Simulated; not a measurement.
# A sum rule for GaSe

GaSe in the hexagonal space group P6₃/mmc, a = 3.742 Å and c = 15.919 Å. The program computed the response with r²SCAN, for independent particles, on a mesh of 9 × 9 × 2 k-points, with Gaussian lines of 0.17 eV full width. The field points across the optic axis.

By the Kramers–Kronig relation, ε₂ at all energies fixes ε₁ at zero, which with the ions held still is ε∞.

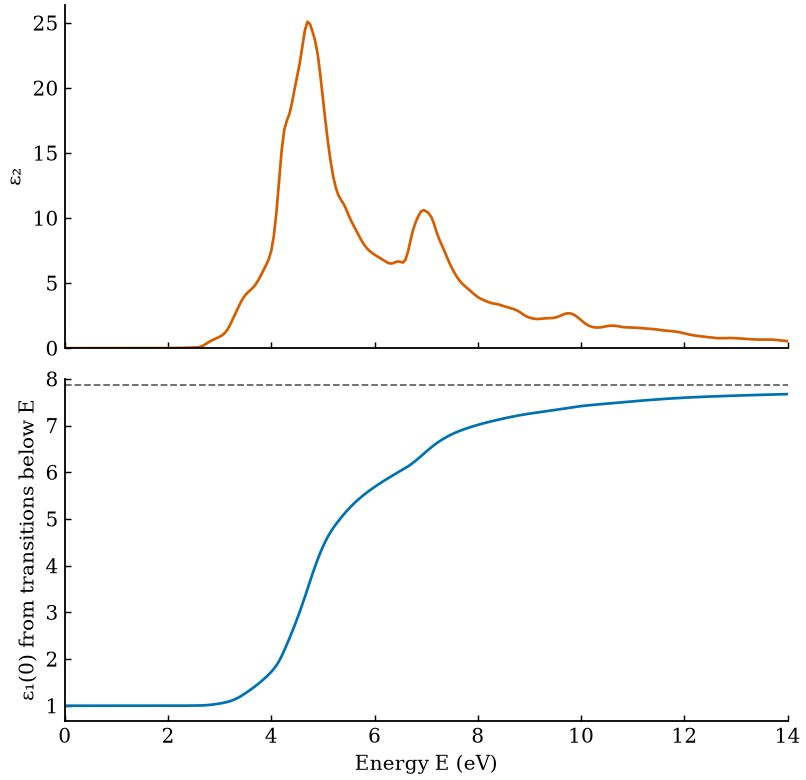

The lower curve adds up the transitions by ε₁(0) = 1 + (2/π) ∫ ε₂(E)/E dE, from zero to the energy on the axis. The dashed line marks where the run's own curve of ε₁ starts, 7.88. Half of what exceeds 1 is reached at 5.0 eV; transitions above 8 eV add 0.86. The integral ends at 7.67, so a small part comes from transitions beyond the plot. Weighted with E instead of 1/E, the same integral counts electrons: up to 14 eV it comes to 8.1 electrons for each GaSe.

Without local fields ε∞ as a rule comes out larger than with them. The attraction between electron and hole is left out; it would move strength to lower energies. Since r²SCAN tends to underestimate gaps, a measured ε∞ is probably lower.

The run (SCF and optical response, r2SCAN, GaSe, 8 atoms, k-mesh 7×7×2, cutoff 500 eV, dense mesh 9×9×2) took 3.1 min on 4 threads of Intel Xeon Platinum 8252C at 3.80GHz (Skylake/Cascade Lake), shared host.
